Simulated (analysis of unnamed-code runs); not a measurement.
# Gap states of Sb_Br in a monolayer of MgBr₂

Sb on a Br site (Sb_Br) in a single layer of MgBr₂, cut from the P3̄m1 crystal, in a cell of 27 atoms before the defect (PBE). Dots mark filled levels, one electron each. Some lines hold two levels or more.

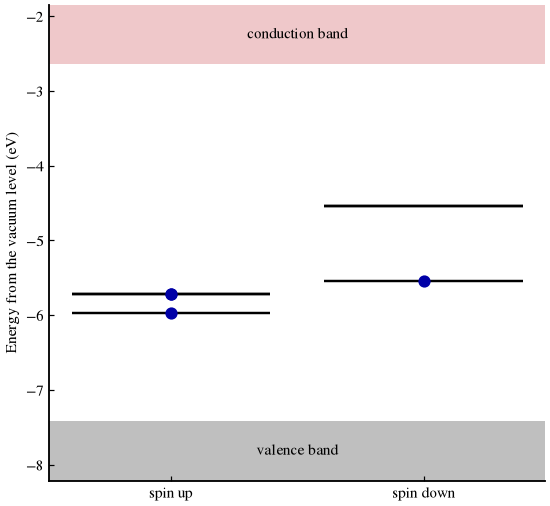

The host's gap runs from 7.42 to 2.65 eV below the vacuum, so it is 4.77 eV wide. PBE makes the gap too small as a rule. More than 0.15 eV from its edges the defect has four filled levels, 1.44 eV (spin up), 1.69 eV (spin up), 1.70 eV (spin up) and 1.87 eV (spin down) above the valence edge, and two empty ones, 2.87 eV (spin down) and 2.88 eV (spin down) above the valence edge. With a total moment of 2 μB the two spins have different levels. The neutral defect costs 4.28 eV under Br-rich and 2.02 eV under Mg-rich conditions, with Sb taken from the pure element. The layer was cut from the bulk crystal; whether it can stand alone isn't tested. These are one-particle levels of the neutral defect at the zone centre; they show where charge could go, not at which Fermi level the charge changes.

Unless a measurement is named, the values are calculated.

Wall times in the study that this comes from, which may hold more runs than are used here (cutoff 420 eV), all on 4 threads of Intel Xeon 6975P-C (Granite Rapids), shared host:

| run | level | formula | atoms | k-mesh | wall time |
| --- | --- | --- | --- | --- | --- |
| cell relaxation | PBE | MgBr2 | 3 | 10×10×1 | 6.4 s |
| SCF | PBE | MgBr2 | 27 | 2×2×1 | 4.5 s |
| relaxation of atoms | PBE | MgBr2 | 27 | 2×2×1 | 35 s |
| SCF and bands | PBE | MgBr2 | 3 | 6×6×1 | 2.3 s |
| relaxation of atoms | PBE | Mg9SbBr17 | 27 | 2×2×1 | 94 s |
| relaxation of atoms | PBE, spin-polarised | Mg9SbBr17 | 27 | 2×2×1 | 6.6 min |
| SCF | PBE | Mg9SbBr17 | 27 | 2×2×1 | 46 s |
| SCF | PBE, spin-polarised | Mg9SbBr17 | 27 | 2×2×1 | 82 s |
